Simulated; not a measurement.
# Charge states of V_Li in Li₂S

A Li vacancy (V_Li) in Li₂S (Fm3̄m), in a supercell of 48 atoms. The energies are PBE results of an electronic-structure code. Zero on the horizontal axis is the valence edge.

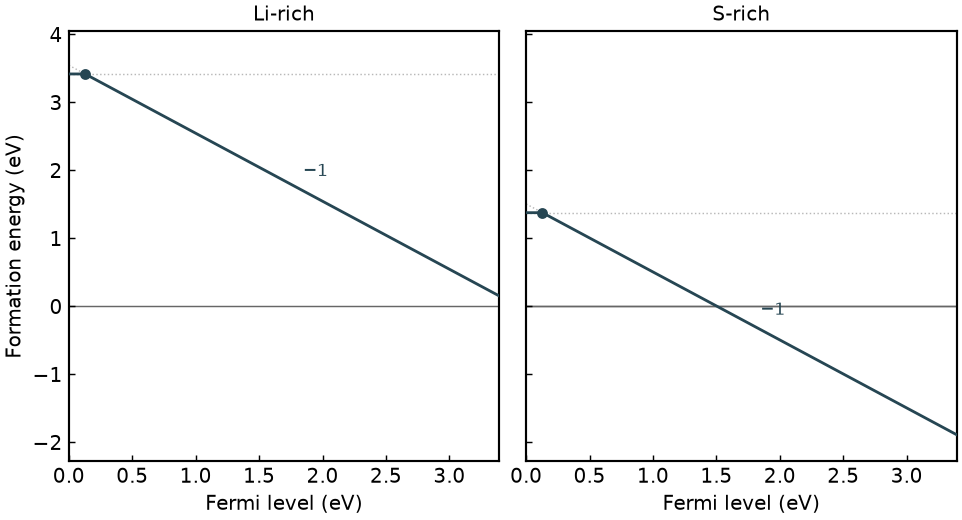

From the valence edge to the conduction edge the lowest charge state goes 0 → −1. The transition level is ε(0/−1) = 0.13 eV above the valence edge. ε(0/−1) lies so close to a band edge that a cell of 48 atoms can't tell it from a shallow level. Going from Li-rich to S-rich conditions lowers all formation energies by 2.04 eV and leaves the transition levels where they are. Dotted lines continue the other charge states. Under S-rich conditions the energy falls below zero for some positions of the Fermi level, where the crystal would take up the defect by itself. Compounds other than the host aren't considered in these limits. Charge states from 0 to −1 were run. The corrections for finite cell size reach 0.36 eV. PBE gives a gap of 3.39 eV, probably less than the measured one, and it can misplace deep levels by an eV or more.

Values given without a source come from calculations.

Wall times in the study that this comes from, which may hold more runs than are used here, all on 4 threads of Arm Neoverse V1, shared host:

| run | level | formula | atoms | charge | k-mesh | cutoff | runs | wall time |
| --- | --- | --- | --- | --- | --- | --- | --- | --- |
| SCF | PBE | Li31S16 | 47 | -1 | 1×1×1 | 420 eV | 1 | 2.8 s |
| SCF | PBE, spin-polarised | Li31S16 | 47 | 0 | 1×1×1 | 420 eV | 1 | 6.5 s |
| SCF | PBE | Li2S | 48 | 0 | 1×1×1 | 420 eV | 3 | 3.9 to 5.9 s each |
| SCF and bands | PBE | Li2S | 3 | 0 | 8×8×8 | 420 eV | 3 | 0.83 to 0.84 s each |
| relaxation of atoms | PBE | Li31S16 | 47 | -1 | 1×1×1 | 420 eV | 1 | 8.6 s |
| relaxation of atoms | PBE, spin-polarised | Li31S16 | 47 | 0 | 1×1×1 | 420 eV | 1 | 52 s |
| SCF, from a saved state | PBE | Li31S16 | 47 | -1 | 1×1×1 | 420 eV | 2 | 8.1 s each |
| SCF and fields at the nuclei, from a saved state | PBE, spin-polarised | Li31S16 | 47 | 0 | 1×1×1 | 420 eV | 1 | 32 s |
| place-levels (post-processing) | PBE | Li31S16 | 47 | 0 | – | – | 1 | 0.13 s |

Each time is that of one step. Some steps read the files of earlier runs, which need not all be listed here.
